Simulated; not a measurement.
Cs2AgAsF6. A set of calculations on one system.

Space group Fm-3m. The cell comes from a database of computed structures, not from a measurement.

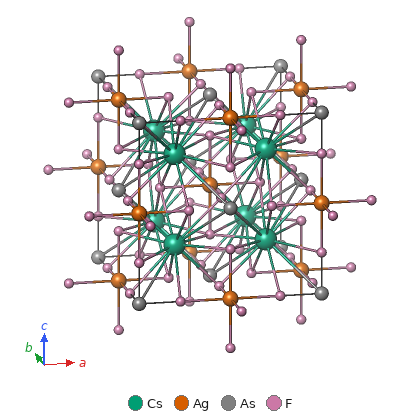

The conventional cell.

Input file:

```
crystal:
  lattice:
    - [0.0, 4.5976094258, 4.5976094258]
    - [4.5976094258, 0.0, 4.5976094258]
    - [4.5976094258, 4.5976094258, 0.0]
  atoms:
    - { symbol: Cs, position: [0.75, 0.75, 0.75] }
    - { symbol: Cs, position: [0.25, 0.25, 0.25] }
    - { symbol: Ag, position: [0.5, 0.5, 0.5] }
    - { symbol: As, position: [0.0, 0.0, 0.0] }
    - { symbol: F, position: [0.77327897, 0.22672103, 0.22672103] }
    - { symbol: F, position: [0.22672103, 0.22672103, 0.77327897] }
    - { symbol: F, position: [0.22672103, 0.77327897, 0.77327897] }
    - { symbol: F, position: [0.22672103, 0.77327897, 0.22672103] }
    - { symbol: F, position: [0.77327897, 0.22672103, 0.77327897] }
    - { symbol: F, position: [0.77327897, 0.77327897, 0.22672103] }
basis:
  ecutwfc: 420
  fft_grid_basis: typed
kpoints:
  mp_grid: { grid: [6, 6, 6] }
hamiltonian:
  xc: pbe
  pseudopotentials: { kind: paw }
scf:
  occupations: { method: gaussian, width: 0.05 }
output:
  forces: true
  stress: true
  eigenvalues: true
  bader: true
  write_density: true
  volumetric_format: npy
  elf: true
```

Run with:

```sh
dft run input.yaml --threads 2 --pin off --max-ram 4096MiB --backend cpu --events-out ev --progress --plain --runs-dir out
```

The picture shows the conventional cell (a = 9.20 Å, b = 9.20 Å, c = 9.20 Å, α = 90.00°, β = 90.00°, γ = 90.00°).

Computed with DFT PBE, scalar-relativistic, plane waves, PAW.

Core electrons are frozen (PAW), so the maps are meaningful between the atoms, not at the nuclei.

Part 1: Bonding charge

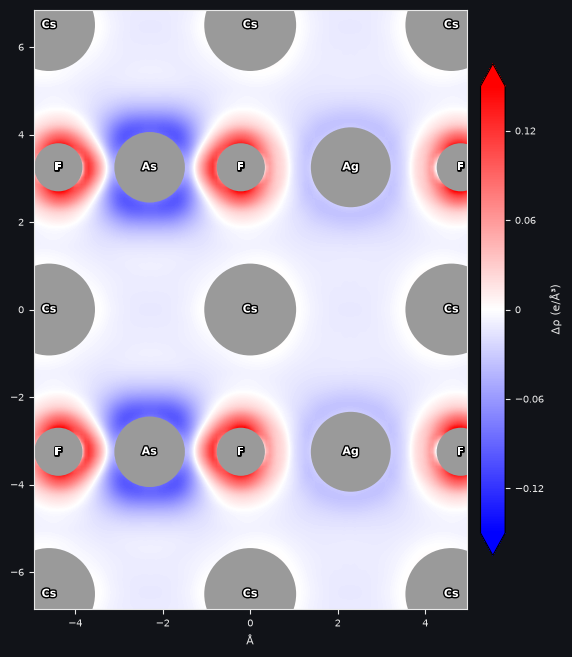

*Deformation density (self-consistent density less superposed neutral spherical atoms): a map on the (110) plane of the conventional cell, with grey discs over the atomic cores. Cores are masked to 1.0 Å (Cs), 0.9 Å (Ag), 0.8 Å (As) and 0.6 Å (F).*

> Describe the bonding charge.

As–F (2.08 Å): Δρ is +0.011 e/Å³ at the midpoint.
- Ag–F (2.51 Å): Δρ is −0.019 e/Å³ at the midpoint, so little or no bond charge builds up halfway.
- Cs–F (3.26 Å): Δρ is −0.006 e/Å³ at the midpoint, so little or no bond charge builds up halfway.
- Over the whole cell, outside the masked cores, the largest gain lies at the edge of the masked core of F, and the largest loss lies at the edge of the masked core of As.
- The rearranged charge, half the integral of |Δρ|, is about 0.20 e an atom.
- Bader charges: Cs +0.91, Ag +0.76, As +1.93 and F −0.75 e.

Part 2: One group of states

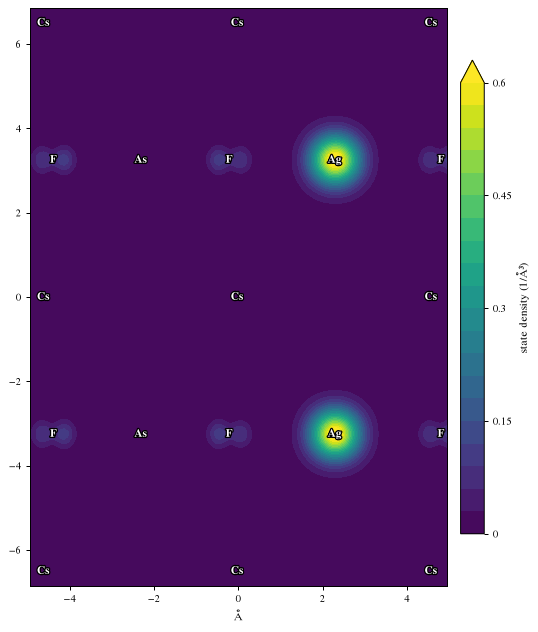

Density of the Kohn–Sham states from −2.4 to 0.0 eV about the valence-band maximum (the whole upper valence band), scaled to one electron a cell: a map on the (101) plane of the conventional cell.

> Describe these states.

Projected on a minimal set of atomic orbitals (Löwdin), they are Ag 4d (75 %) and F 2p (20 %). In space (atomic cells sized by Bader volumes) the density divides as Ag about 70 %, F about 25 %, As little and Cs little. The group holds 12 electrons when full, in the cell of the calculation (10 atoms). Little of the density lies between the atoms' surroundings.

Part 3: Moving an atom

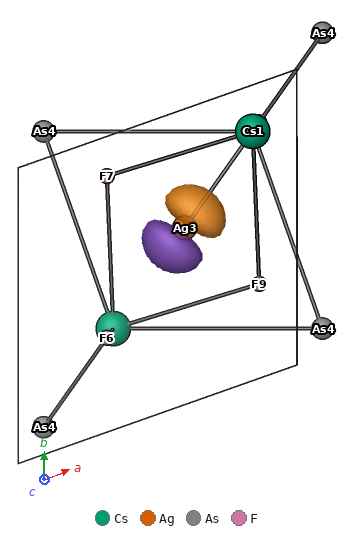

Cs2AgAsF6: one atom of the 10-atom cell (and its periodic copies) was moved a little. Density after less density before, orange at +0.4 and purple at −0.4 e/Å³, seen along the c axis; cell a = 6.50 Å, b = 6.50 Å, c = 6.50 Å, α = 60.00°, β = 60.00°, γ = 60.00°. The lobes lie largely inside the PAW sphere, where the density is a smoothed one.

> Find the displaced atom and its direction.

Ag3 moved towards the orange lobe, up and to the right in the picture. In the run the shift was 0.05 Å along [1 1 −1] in the axes of the cell drawn.

> How much does the computed force on the atom change?

The force on it changes by 0.11 eV/Å along the move, against it: a stiffness of about 2.2 eV/Å² for this sublattice shift.

Part 4: Doping

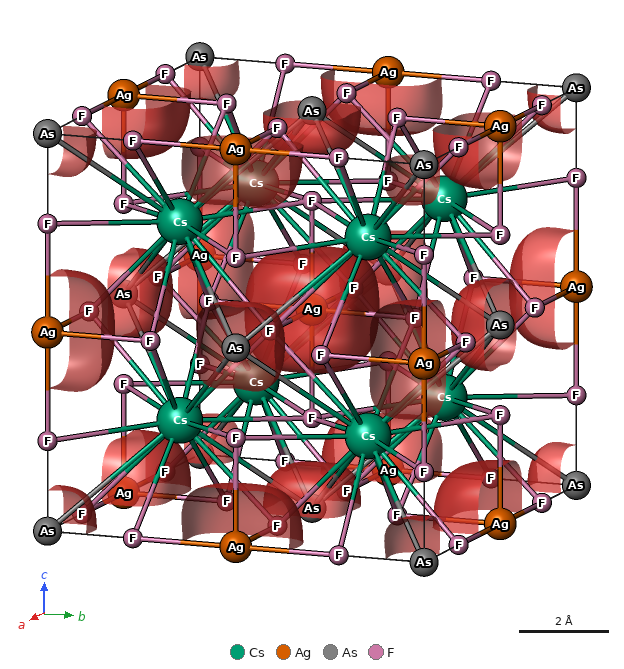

Where the extra electron sits when 1 electron is added to the 10-atom cell of the calculation (uniform compensating background, atoms fixed); the change of density for each carrier, counted positive where the carrier is: red surfaces at +0.015, none at −0.015 1/Å³, in the conventional cell seen slightly off an axis (the regions close to the nuclei are left out). Cores are masked to 1.0 Å (Cs), 0.9 Å (Ag), 0.8 Å (As) and 0.6 Å (F).

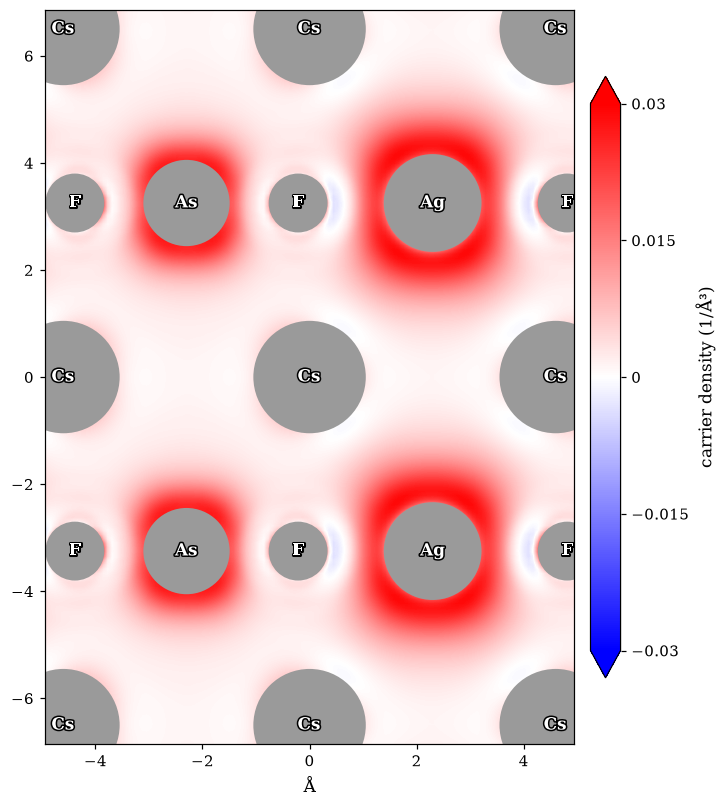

The same field as a map on the (011) plane of the conventional cell, with grey discs over the atomic cores.

> Describe the change of density.

Summed over atomic cells sized by the Bader volumes, the added electron divides as F about 40 %, Ag about 30 %, Cs about 20 % and As about 10 %; the most favoured element is Ag, which fills 10 % of the volume. Over the whole cell, outside the cores, it is densest 1.2 Å from a silver nucleus. The counter-flow of charge adds up to under 0.1 e for each carrier. These are shares of the net change, screening included; the states that take the carrier can be more concentrated. This is very heavy doping, far beyond the dilute limit.

Part 5: Change of volume

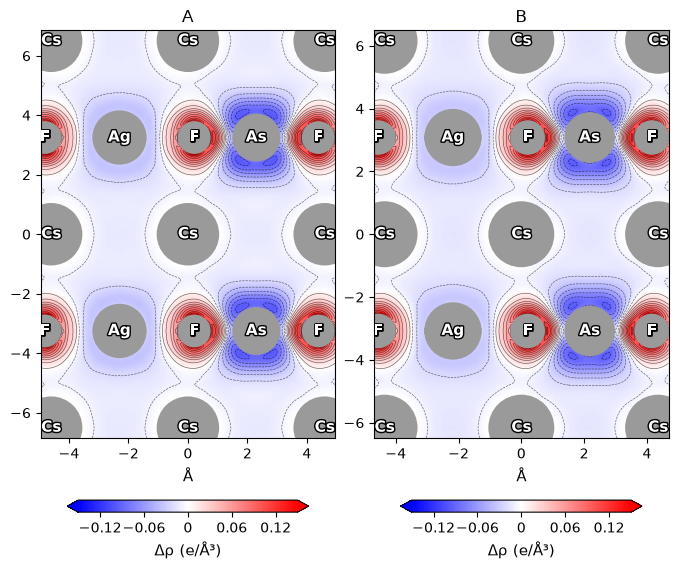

Cs2AgAsF6: deformation density on the (110) plane of the conventional cell at two volumes, with the same fractional coordinates and one colour scale. Grey discs cover the cores.

> Which panel is the larger cell, by how much, and what changes?

A is the larger cell: B has 85 % of the volume of A. From A to B, Ag–F goes from 2.51 to 2.38 Å, and Δρ at its midpoint stays at −0.019 e/Å³. From A to B, Cs–F goes from 3.26 to 3.09 Å, and Δρ at its midpoint stays at −0.006 e/Å³. The pressure is 0 GPa in A and 12 GPa in B. Bader charges in A: Cs +0.91, Ag +0.76, As +1.93 and F −0.75 e; in B: Cs +0.90, Ag +0.74, As +2.04 and F −0.76 e. The rearranged charge is 0.20 e an atom in A and 0.18 e in B. The scaled cell isn't relaxed: forces reach 1.1 eV/Å.

Part 6: Putting it together

The electron favours Ag (30 % of it on 10 % of the volume), in line with the bottom of the conduction band, which is mainly Ag 5s. A carrier enters the states at the band edge, and screening then spreads part of it over the cell. The two pressures give a mean stiffness −ΔP/Δln V of about 73 GPa over this range, with the atoms held at their fractional positions.

Run times: 51 s (base cell), 11 s (state densities), 64 s (moved atom), 54 s (electron) and 53 s (scaled cell), on 2 threads of Arm Neoverse N1, on a shared host.
